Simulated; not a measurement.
Single-point calculation of CHBrSi

The run: single-point calculation of CHBrSi. Method and program: RKS r2SCAN-D4/def2-TZVPP.

The geometry comes from this level: PBE0-D4/def2-TZVP.

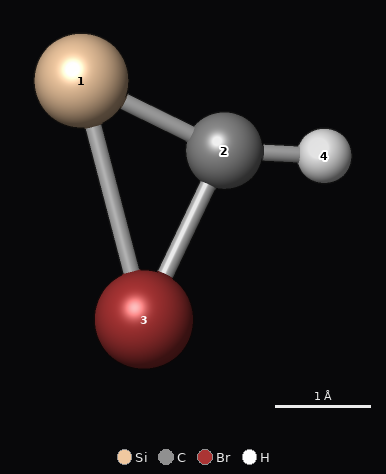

Figure 1. The structure (ball-and-stick view, seen at a tilt; atoms are numbered from 1 in the order of the input). Bond lengths as drawn: Br–C 1.98 Å, Br–Si 2.60 Å, C–H 1.08 Å and C–Si 1.70 Å.

### Input file
```yaml
crystal:
  periodic: [false, false, false]
  atoms:
    - {symbol: Si, position_ang: [1.136930, -0.638700, 0.877321]}
    - {symbol: C, position_ang: [-0.131789, -0.345987, -0.222826]}
    - {symbol: Br, position_ang: [-0.136877, 1.559859, 0.322149]}
    - {symbol: H, position_ang: [-0.868263, -0.575172, -0.976634]}
basis:
  gaussian: {orbitals: def2-TZVPP}
hamiltonian: {xc: r2scan, dispersion: d4}
```

Hardware: 2 threads of Intel Xeon @ 2.50GHz, 11 GiB of memory available, shared host.

Launched with:
```bash
dft run in.yaml --threads 2 --pin off --events-out ev --progress --plain --max-ram 4352MiB
```

### What the program printed
```
Functional definition: r2SCAN
  name "r2SCAN"
  cite "Furness, Kaplan, Ning, Perdew & Sun, J. Phys. Chem. Lett. 11, 8208 (2020) doi:10.1021/acs.jpclett.0c02405"
  cite "Furness, Kaplan, Ning, Perdew & Sun, J. Phys. Chem. Lett. 11, 9248 (2020) doi:10.1021/acs.jpclett.0c03077"
  parent r2scan
  parameter k0 = 0.174
  parameter k1 = 0.065
  parameter a1 = 4.9479
  exchange = r2scan_x(k0 = k0, k1 = k1, a1 = a1)
  correlation = r2scan_c
903 factors; their error is unknown
mean field evaluation 1: about -78962.7321 eV, gradient 6.6e1 eV
mean field evaluation 2: about -78917.5351 eV, gradient 1.2e2 eV
mean field evaluation 4: about -78972.4624 eV, gradient 1.8e1 eV
mean field evaluation 8: about -78973.5162 eV, gradient 7.9e-2 eV
mean field evaluation 16: about -78973.4729 eV, gradient 5.3e-5 eV
mean field -78973.47292648 eV, -2902.2215999056 hartree, gradient 5.3e-5 eV, S^2 0.000000; 0 other end points of the search recorded, 0 dependent functions left out
reference -78973.47293503 eV, -2902.2216002197 hartree; 28, 28 occupied and 107, 107 virtual orbitals, 903 factors
Total energy: -78973.49405913 eV, -2902.2223765162 hartree
```

### Key numbers

```tsv
quantity	value
outcome	converged
total energy	−78973.4941 eV
mean-field energy	−78973.4729 eV
dispersion energy	−0.0211 eV
SCF solution under orbital rotations	stable
wall time	4.5 s (CPU time 7.9 s)
peak memory	0.18 GiB
```
